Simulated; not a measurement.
# GeCF (quartet): correlated methods under varied settings at a displaced geometry (v1)

What do other methods and options give for GeCF (quartet) at this geometry, and how long do they take?

Method: the settings change from run to run; program: unnamed code, Gaussian basis.

33 further runs of the same task are left out: 10 for a known fault of the program, 8 that didn't finish, 15 set aside as unsound or not needed.

## Step 1: What is computed

The geometry is a PBE0/def2-TZVP stationary point (not a proven minimum) with its atoms shifted at random (size 0.040 Å). No spin-orbit coupling is included. The filled d shell of Ge may be among the frozen orbitals whatever the setting's name suggests; the logs give the count.

3 atoms, charge 0, spin multiplicity 4.

Atoms are counted from 1 here; the program's logs count them from 0.

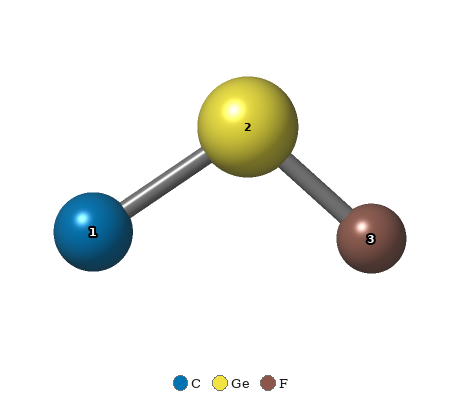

The geometry (carbon blue, germanium yellow, fluorine brown); atoms are numbered from 1 in the order of the file.

## Step 2: HF/STO-3G

The input, in.yaml:

```yaml
crystal:
  periodic: [false, false, false]
  atoms:
    - {symbol: C, position_ang: [-0.008055, -1.000412, 1.546780]}
    - {symbol: Ge, position_ang: [-0.008888, 0.332449, 0.100147]}
    - {symbol: F, position_ang: [0.039076, -0.638657, -1.360776]}
basis:
  gaussian: {orbitals: STO-3G, fitting: {mean_field: def2-universal-jkfit}}
magnetization: {spin_polarized: true, initial_magnetization: 3}
hamiltonian: {xc: hf}
output: {orbitals: {seedname: orbitals}}
```

On the command line:

```console
$ dft run in.yaml --threads 1 --pin off --events-out ev --progress --plain --max-ram 2393MiB
```

The program printed:

```text
Functional definition: HF
  name "HF"
  cite "Fock, Z. Phys. 61, 126 (1930) doi:10.1007/BF01340294"
  parent pbe
  exchange = exact_x
  correlation = 0
418 factors; integrals over basis functions are off by at most 1.6e-2 eV
mean field evaluation 1: about -59509.3490 eV, gradient 1.1e1 eV
mean field evaluation 2: about -59510.8129 eV, gradient 5.1e0 eV
mean field evaluation 4: about -59511.5522 eV, gradient 1.9e0 eV
mean field evaluation 8: about -59511.8895 eV, gradient 9.4e-3 eV
mean field evaluation 16: about -59511.8796 eV, gradient 1.9e-1 eV
mean field evaluation 32: about -59511.7611 eV, gradient 1.3e0 eV
mean field -59511.88945643 eV, -2187.0215989165 hartree, gradient 1.3e-5 eV, S^2 3.756873; 2 other end points of the search recorded, 0 dependent functions left out
reference -59511.88945643 eV, -2187.0215989165 hartree; 25, 22 occupied and 3, 6 virtual orbitals, 418 factors
Total energy: -59511.88945643 eV, -2187.0215989165 hartree
```

Wall time 0.51 s (1 thread of AMD EPYC 9R14, shared host).

From the report: ⟨S²⟩ of the determinant 3.757 (pure quartet: 3.75).

## Step 3: NEVPT2(11,7)/STO-3G

The input, in.yaml:

```yaml
crystal:
  periodic: [false, false, false]
  atoms:
    - {symbol: C, position_ang: [-0.008055, -1.000412, 1.546780]}
    - {symbol: Ge, position_ang: [-0.008888, 0.332449, 0.100147]}
    - {symbol: F, position_ang: [0.039076, -0.638657, -1.360776]}
basis:
  gaussian: {orbitals: STO-3G}
magnetization: {spin_polarized: false, initial_magnetization: 3}
correlation: {method: sc_nevpt2, electrons: all, active_space: {window: {electrons: 11, orbitals: 7}}}
```

Same command.

The program printed:

```text
Functional definition: HF
  name "HF"
  cite "Fock, Z. Phys. 61, 126 (1930) doi:10.1007/BF01340294"
  parent pbe
  exchange = exact_x
  correlation = 0
314 factors; integrals over basis functions are off by at most 2.8e-5 eV
mean field evaluation 1: about -59508.8014 eV, gradient 1.6e1 eV
mean field evaluation 2: about -59508.8524 eV, gradient 1.6e1 eV
mean field evaluation 4: about -59511.1057 eV, gradient 3.4e0 eV
mean field evaluation 8: about -59511.8294 eV, gradient 5.1e-1 eV
mean field evaluation 16: about -59511.8340 eV, gradient 2.5e-6 eV
mean field -59511.83399385 eV, -2187.0195607040 hartree, gradient 2.5e-6 eV, S^2 3.750000; 1 other end points of the search recorded, 0 dependent functions left out
reference -59511.83399385 eV, -2187.0195607040 hartree; 25, 22 occupied and 3, 6 virtual orbitals, 314 factors
state -59511.83668151 eV, -2187.0196594738 hartree
state -59511.83668151 eV, -2187.0196594738 hartree; corrected -59513.29552059 eV, -2187.0732708211 hartree
WARN: 4 active orbitals are nearly empty or full. The corrections depend on them more than the energy does, and are more stable in an active space without them
Total energy: -59513.29552059 eV, -2187.0732708211 hartree
```

It took 0.84 s on 1 thread of AMD EPYC 9R14, shared host.

From the report: 20 determinants; active occupations 2.00, 2.00, 2.00, 2.00, 1.00, 1.00, 1.00. The report marks this result as in doubt.

## Step 4: HF/cc-pVDZ

The input, in.yaml:

```yaml
crystal:
  periodic: [false, false, false]
  atoms:
    - {symbol: C, position_ang: [-0.008055, -1.000412, 1.546780]}
    - {symbol: Ge, position_ang: [-0.008888, 0.332449, 0.100147]}
    - {symbol: F, position_ang: [0.039076, -0.638657, -1.360776]}
basis:
  gaussian: {orbitals: cc-pVDZ}
magnetization: {spin_polarized: true, initial_magnetization: 3}
hamiltonian: {xc: hf}
output: {forces: true, orbitals: {seedname: orbitals}}
```

The command is unchanged.

The program printed:

```text
Functional definition: HF
  name "HF"
  cite "Fock, Z. Phys. 61, 126 (1930) doi:10.1007/BF01340294"
  parent pbe
  exchange = exact_x
  correlation = 0
592 factors; integrals over basis functions are off by at most 7.2e-4 eV
mean field evaluation 1: about -60203.6414 eV, gradient 1.8e1 eV
mean field evaluation 2: about -60203.6865 eV, gradient 1.8e1 eV
mean field evaluation 4: about -60205.6647 eV, gradient 3.0e0 eV
mean field evaluation 8: about -60206.0767 eV, gradient 7.5e-1 eV
mean field evaluation 16: about -60206.1144 eV, gradient 2.6e-5 eV
mean field evaluation 32: about -60205.9583 eV, gradient 1.2e0 eV
mean field -60206.11436099 eV, -2212.5338935964 hartree, gradient 2.6e-5 eV, S^2 3.760143; 0 other end points of the search recorded, 0 dependent functions left out
the calculation of the forces begins
reference -60206.11436099 eV, -2212.5338935964 hartree; 25, 22 occupied and 30, 33 virtual orbitals, 592 factors
Total energy: -60206.11436099 eV, -2212.5338935964 hartree
Atom 0 at    -0.008055    -1.000412     1.546780 Å, force     0.008054    -0.317025    -0.073116 eV/Å
Atom 1 at    -0.008888     0.332449     0.100147 Å, force    -0.007818     0.530560    -0.178263 eV/Å
Atom 2 at     0.039076    -0.638657    -1.360776 Å, force    -0.000236    -0.213535     0.251379 eV/Å
Dipole moment:    -0.011785     0.367653     0.214590 e Å
```

It took 1.1 s on 1 thread of AMD EPYC 9R14, shared host.

From the report: ⟨S²⟩ of the determinant 3.760 (pure quartet: 3.75).

## Step 5: CCSD on ROHF/STO-3G

The input, in.yaml:

```yaml
crystal:
  periodic: [false, false, false]
  atoms:
    - {symbol: C, position_ang: [-0.008055, -1.000412, 1.546780]}
    - {symbol: Ge, position_ang: [-0.008888, 0.332449, 0.100147]}
    - {symbol: F, position_ang: [0.039076, -0.638657, -1.360776]}
basis:
  gaussian: {orbitals: STO-3G, point_charges: [{charge: -0.50, position_ang: [2.812, -0.133, 0.037]}]}
magnetization: {spin_polarized: false, initial_magnetization: 3}
correlation: {method: ccsd, electrons: valence}
accuracy: high
scf: {lower_state_search: off}
```

Launched as before.

The program printed:

```text
Functional definition: HF
  name "HF"
  cite "Fock, Z. Phys. 61, 126 (1930) doi:10.1007/BF01340294"
  parent pbe
  exchange = exact_x
  correlation = 0
these checks for a lower state are left out or cut short: stability, starts, cluster_reference, orbital_swaps, neighbouring_geometries, increment
426 factors; integrals over basis functions are off by at most 3.2e-9 eV
mean field evaluation 1: about -59509.1695 eV, gradient 1.6e1 eV
mean field evaluation 2: about -59509.2394 eV, gradient 1.6e1 eV
mean field evaluation 4: about -59511.5947 eV, gradient 3.2e0 eV
mean field evaluation 8: about -59512.2437 eV, gradient 2.7e-1 eV
mean field evaluation 16: about -59512.2437 eV, gradient 1.0e-8 eV
mean field -59512.24368558 eV, -2187.0346165977 hartree, gradient 1.0e-8 eV, S^2 3.750000; 0 other end points of the search recorded, 0 dependent functions left out
11 core orbitals not correlated: weight in the atoms' cores, before any rotation towards them, 1.000 or more for the frozen orbitals, at most 0.000 for the correlated occupied ones
reference -59512.24368558 eV, -2187.0346165977 hartree; 14, 11 occupied and 3, 6 virtual orbitals, 426 factors
second order -1.63010417 eV of doubles, -0.01740319 eV of singles
cycle   1  -1.84231168 eV  change   -1.9e-1 eV  update   1.1e-1
cycle   2  -2.07639940 eV  change   -2.3e-1 eV  update   4.9e-2
cycle   3  -2.20600847 eV  change   -1.3e-1 eV  update   3.5e-2
cycle   4  -2.23538042 eV  change   -2.9e-2 eV  update   1.6e-2
cycle   5  -2.25313772 eV  change   -1.8e-2 eV  update   9.2e-3
cycle   6  -2.26442538 eV  change   -1.1e-2 eV  update   5.0e-3
cycle   7  -2.26587068 eV  change   -1.4e-3 eV  update   2.6e-3
cycle   8  -2.26617444 eV  change   -3.0e-4 eV  update   1.3e-3
cycle   9  -2.26760489 eV  change   -1.4e-3 eV  update   5.0e-4
cycle  10  -2.26754565 eV  change    5.9e-5 eV  update   2.4e-4
cycle  11  -2.26748741 eV  change    5.8e-5 eV  update   1.4e-4
cycle  12  -2.26744512 eV  change    4.2e-5 eV  update   6.7e-5
cycle  13  -2.26745151 eV  change   -6.4e-6 eV  update   3.9e-5
cycle  14  -2.26748149 eV  change   -3.0e-5 eV  update   2.4e-5
cycle  15  -2.26748236 eV  change   -8.8e-7 eV  update   1.7e-5
cycle  16  -2.26747341 eV  change    8.9e-6 eV  update   1.0e-5
cycle  17  -2.26747073 eV  change    2.7e-6 eV  update   5.7e-6
cycle  18  -2.26747493 eV  change   -4.2e-6 eV  update   3.7e-6
cycle  19  -2.26747622 eV  change   -1.3e-6 eV  update   1.8e-6
cycle  20  -2.26747615 eV  change    6.7e-8 eV  update   8.9e-7
cycle  21  -2.26747518 eV  change    9.8e-7 eV  update   5.3e-7
cycle  22  -2.26747461 eV  change    5.6e-7 eV  update   2.9e-7
cycle  23  -2.26747451 eV  change    1.0e-7 eV  update   1.9e-7
cycle  24  -2.26747435 eV  change    1.6e-7 eV  update   1.2e-7
cycle  25  -2.26747435 eV  change   5.1e-10 eV  update   7.1e-8
cycle  26  -2.26747433 eV  change    2.0e-8 eV  update   4.2e-8
cycle  27  -2.26747422 eV  change    1.0e-7 eV  update   8.1e-8
cycle  28  -2.26747418 eV  change    4.2e-8 eV  update   3.6e-8
cycle  29  -2.26747417 eV  change    8.9e-9 eV  update   1.5e-8
cycle  30  -2.26747417 eV  change    3.3e-9 eV  update   7.2e-9
cycle  31  -2.26747417 eV  change   -3.5e-9 eV  update   3.6e-9
cycle  32  -2.26747417 eV  change  -1.5e-10 eV  update   1.9e-9
Total energy: -59514.51115976 eV, -2187.1179447365 hartree
Checks for a lower state left out: stability, starts, cluster_reference, orbital_swaps, neighbouring_geometries, increment
```

Wall time 0.42 s (1 thread of AMD EPYC 9R14, shared host).

From the report: correlation -2.2675 eV; T1 0.029; largest double amplitude 0.12.

## Step 6: BCCD(T)/6-31G

The input, in.yaml:

```yaml
crystal:
  periodic: [false, false, false]
  atoms:
    - {symbol: C, position_ang: [-0.008055, -1.000412, 1.546780]}
    - {symbol: Ge, position_ang: [-0.008888, 0.332449, 0.100147]}
    - {symbol: F, position_ang: [0.039076, -0.638657, -1.360776]}
basis:
  gaussian: {orbitals: 6-31G}
magnetization: {spin_polarized: false, initial_magnetization: 3}
hamiltonian: {xc: {name: r2SCAN}}
correlation: {method: bccd_t, electrons: valence, diis_vectors: 1}
accuracy: high
scf: {lower_state_search: full}
```

The command is unchanged.

The program printed:

```text
Functional definition: r2SCAN
  name "r2SCAN"
  cite "Furness, Kaplan, Ning, Perdew & Sun, J. Phys. Chem. Lett. 11, 8208 (2020) doi:10.1021/acs.jpclett.0c02405"
  cite "Furness, Kaplan, Ning, Perdew & Sun, J. Phys. Chem. Lett. 11, 9248 (2020) doi:10.1021/acs.jpclett.0c03077"
  parent r2scan
  parameter k0 = 0.174
  parameter k1 = 0.065
  parameter a1 = 4.9479
  exchange = r2scan_x(k0 = k0, k1 = k1, a1 = a1)
  correlation = r2scan_c
854 factors; integrals over basis functions are off by at most 3.6e-9 eV
mean field evaluation 1: about -60251.5036 eV, gradient 3.6e1 eV
mean field evaluation 2: about -60251.5036 eV, gradient 3.6e1 eV
mean field evaluation 4: about -60254.5451 eV, gradient 9.5e0 eV
mean field evaluation 8: about -60254.8848 eV, gradient 4.1e-1 eV
mean field evaluation 16: about -60254.8878 eV, gradient 1.1e-4 eV
mean field evaluation 32: about -60215.5564 eV, gradient 8.6e1 eV
mean field evaluation 64: about -60194.0284 eV, gradient 1.4e2 eV
mean field evaluation 96: about -60254.8878 eV, gradient 3.4e-4 eV
mean field evaluation 128: about -60254.8878 eV, gradient 3.6e-7 eV
mean field evaluation 160: about -60250.0715 eV, gradient 3.8e1 eV
mean field evaluation 192: about -60254.8786 eV, gradient 7.1e-1 eV
mean field -60254.88782222 eV, -2214.3262852367 hartree, gradient 1.5e-8 eV, S^2 3.750000; 5 other end points of the search recorded, 0 dependent functions left out
mean field evaluation 224: about -60196.9570 eV, gradient 9.3e-3 eV
11 core orbitals not correlated: weight in the atoms' cores, before any rotation towards them, 1.000 or more for the frozen orbitals, at most 0.000 for the correlated occupied ones
reference -60195.88585383 eV, -2212.1580028913 hartree; 14, 11 occupied and 22, 25 virtual orbitals, 854 factors
second order -10.78594702 eV of doubles, -0.69351866 eV of singles
cycle   1  -10.24348192 eV  change     1.2e0 eV  update   1.4e-1
cycle   2  -10.70590613 eV  change   -4.6e-1 eV  update   8.3e-2
cycle   3  -10.79703302 eV  change   -9.1e-2 eV  update   1.9e-2
cycle   4  -10.82836257 eV  change   -3.1e-2 eV  update   9.9e-3
cycle   5  -10.83636618 eV  change   -8.0e-3 eV  update   5.5e-3
cycle   6  -10.84160856 eV  change   -5.2e-3 eV  update   3.6e-3
cycle   7  -10.84070078 eV  change    9.1e-4 eV  update   2.3e-3
cycle   8  -10.84325619 eV  change   -2.6e-3 eV  update   1.7e-3
cycle   9  -10.84219476 eV  change    1.1e-3 eV  update   1.1e-3
cycle  10  -10.84357085 eV  change   -1.4e-3 eV  update   8.2e-4
cycle  11  -10.84300656 eV  change    5.6e-4 eV  update   5.7e-4
cycle  12  -10.84348540 eV  change   -4.8e-4 eV  update   4.5e-4
cycle  13  -10.84310551 eV  change    3.8e-4 eV  update   3.3e-4
cycle  14  -10.84346906 eV  change   -3.6e-4 eV  update   2.5e-4
cycle  15  -10.84324499 eV  change    2.2e-4 eV  update   1.9e-4
cycle  16  -10.84337634 eV  change   -1.3e-4 eV  update   1.5e-4
cycle  17  -10.84323974 eV  change    1.4e-4 eV  update   1.2e-4
cycle  18  -10.84335779 eV  change   -1.2e-4 eV  update   9.1e-5
cycle  19  -10.84326446 eV  change    9.3e-5 eV  update   6.9e-5
cycle  20  -10.84331057 eV  change   -4.6e-5 eV  update   5.6e-5
cycle  21  -10.84326124 eV  change    4.9e-5 eV  update   4.4e-5
cycle  22  -10.84330190 eV  change   -4.1e-5 eV  update   3.5e-5
cycle  23  -10.84326317 eV  change    3.9e-5 eV  update   2.6e-5
cycle  24  -10.84328169 eV  change   -1.9e-5 eV  update   2.1e-5
cycle  25  -10.84326395 eV  change    1.8e-5 eV  update   1.7e-5
cycle  26  -10.84327795 eV  change   -1.4e-5 eV  update   1.3e-5
cycle  27  -10.84326238 eV  change    1.6e-5 eV  update   1.0e-5
cycle  28  -10.84327020 eV  change   -7.8e-6 eV  update   8.0e-6
cycle  29  -10.84326368 eV  change    6.5e-6 eV  update   6.3e-6
cycle  30  -10.84326846 eV  change   -4.8e-6 eV  update   5.1e-6
cycle  31  -10.84326232 eV  change    6.1e-6 eV  update   3.9e-6
cycle  32  -10.84326562 eV  change   -3.3e-6 eV  update   3.0e-6
cycle  33  -10.84326310 eV  change    2.5e-6 eV  update   2.4e-6
cycle  34  -10.84326474 eV  change   -1.6e-6 eV  update   1.9e-6
cycle  35  -10.84326253 eV  change    2.2e-6 eV  update   1.5e-6
cycle  36  -10.84326377 eV  change   -1.2e-6 eV  update   1.2e-6
cycle  37  -10.84326283 eV  change    9.4e-7 eV  update   9.2e-7
cycle  38  -10.84326336 eV  change   -5.3e-7 eV  update   7.4e-7
cycle  39  -10.84326249 eV  change    8.7e-7 eV  update   5.7e-7
cycle  40  -10.84326308 eV  change   -5.9e-7 eV  update   4.4e-7
cycle  41  -10.84326267 eV  change    4.1e-7 eV  update   3.4e-7
cycle  42  -10.84326292 eV  change   -2.5e-7 eV  update   2.8e-7
cycle  43  -10.84326263 eV  change    3.0e-7 eV  update   2.2e-7
cycle  44  -10.84326283 eV  change   -2.0e-7 eV  update   1.7e-7
cycle  45  -10.84326267 eV  change    1.6e-7 eV  update   1.4e-7
cycle  46  -10.84326272 eV  change   -4.7e-8 eV  update   1.1e-7
cycle  47  -10.84326260 eV  change    1.1e-7 eV  update   8.5e-8
cycle  48  -10.84326272 eV  change   -1.2e-7 eV  update   6.8e-8
cycle  49  -10.84326266 eV  change    6.1e-8 eV  update   5.3e-8
cycle  50  -10.84326236 eV  change    3.0e-7 eV  update   1.1e-7
cycle  51  -10.84326233 eV  change    3.2e-8 eV  update   5.7e-8
cycle  52  -10.84326228 eV  change    5.3e-8 eV  update   3.8e-8
cycle  53  -10.84326230 eV  change   -2.9e-8 eV  update   2.5e-8
cycle  54  -10.84326227 eV  change    3.0e-8 eV  update   1.7e-8
cycle  55  -10.84326229 eV  change   -1.5e-8 eV  update   1.3e-8
cycle  56  -10.84326228 eV  change    8.4e-9 eV  update   1.0e-8
cycle  57  -10.84326229 eV  change   -7.1e-9 eV  update   8.2e-9
cycle  58  -10.84326228 eV  change    1.1e-8 eV  update   5.9e-9
cycle  59  -10.84326228 eV  change   -5.8e-9 eV  update   4.5e-9
cycle  60  -10.84326228 eV  change    3.2e-9 eV  update   3.5e-9
cycle  61  -10.84326228 eV  change   -1.9e-9 eV  update   2.9e-9
perturbative correction -0.24360141 eV, -0.0089521869 hartree
Total energy: -60206.97271752 eV, -2212.5654376171 hartree
```

Wall time 26 s (1 thread of AMD EPYC 9R14, shared host); peak memory 0.3 GiB.

From the report: correlation -11.0869 eV; largest double amplitude 0.09.

## Step 7: All runs side by side

Where basis and cores are those of an earlier UCCSDT(Q)/cc-pVDZ run (-60215.9569 eV), and the state is the same kind, the miss against it is given. † marks a result that the program doubts.

| level | correlated | functions | energy (eV) | from UCCSDT(Q) (meV) | time |
| --- | --- | --- | --- | --- | --- |
| HF/STO-3G |  | 28 | -59511.8895 |  | 0.51 s |
| NEVPT2(11,7)/STO-3G † | all | 28 | -59513.2955 |  | 0.84 s |
| HF/cc-pVDZ |  | 55 | -60206.1144 | 9842.5 | 1.1 s |
| CCSD on ROHF/STO-3G (beside a point charge) | valence | 28 | -59514.5112 |  | 0.42 s |
| BCCD(T)/6-31G (on r2SCAN orbitals) | valence | 47 | -60206.9727 |  | 26 s |

## Step 8: What came out

```
quantity                                                value
    runs                                                    5
quickest  CCSD on ROHF/STO-3G (beside a point charge), 0.42 s
 slowest             BCCD(T)/6-31G (on r2SCAN orbitals), 26 s
```

What this shows: Total energies in different bases, with other cores or another treatment of relativity can't be set against each other. BCCD(T)/6-31G (on r2SCAN orbitals) took 62 times as long as CCSD on ROHF/STO-3G (beside a point charge); the jobs differ in more than the method. Hartree-Fock, CASSCF and CASCI lack dynamic correlation by design.
